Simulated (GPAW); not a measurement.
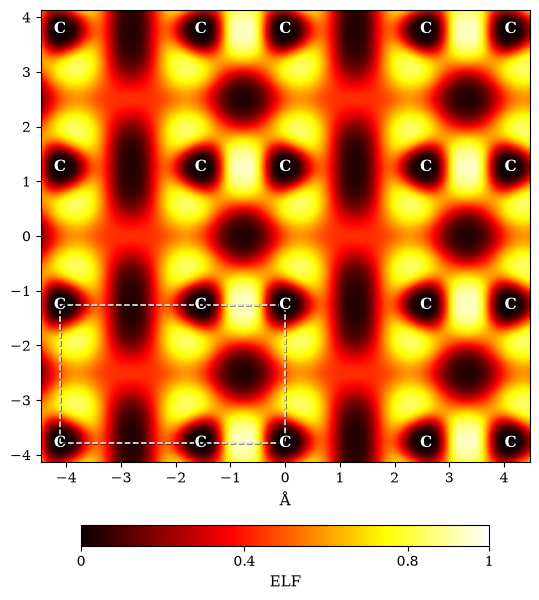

*C. ELF on the (11̄0) plane of the conventional cell.*

Space group P6₃/mmc; computed pressure about 7 GPa in this cell.

Theory: GPAW Kohn-Sham DFT of a periodic cell, revPBE, GPAW PAW data sets (gpaw-data 1.2.1) in GPAW.

In a PAW calculation such maps are meaningful between the atoms, not at the nuclei.

```xyz
4
Lattice="2.5221 0.0000 0.0000 -1.2611 2.1842 0.0000 0.0000 0.0000 4.1186" Properties=species:S:1:pos:R:3 pbc="T T T"
C     1.2611    0.7281    3.8612
C     0.0000    1.4561    1.8019
C     1.2611    0.7281    2.3167
C     0.0000    1.4561    0.2574
```

Q: What do the fields say about this system?

A: Atoms in the plane: C. Atoms just off the plane (C, 0.7 Å away) can leave unmarked features too. C–C (1.54 Å): the ELF peaks at about 0.95 between the atoms (a shared electron pair).

The revPBE band structure behind this (4 atoms in its input) needed 48 s (wall time) on one thread of Arm Neoverse V2. The host was shared, so the time is rough.
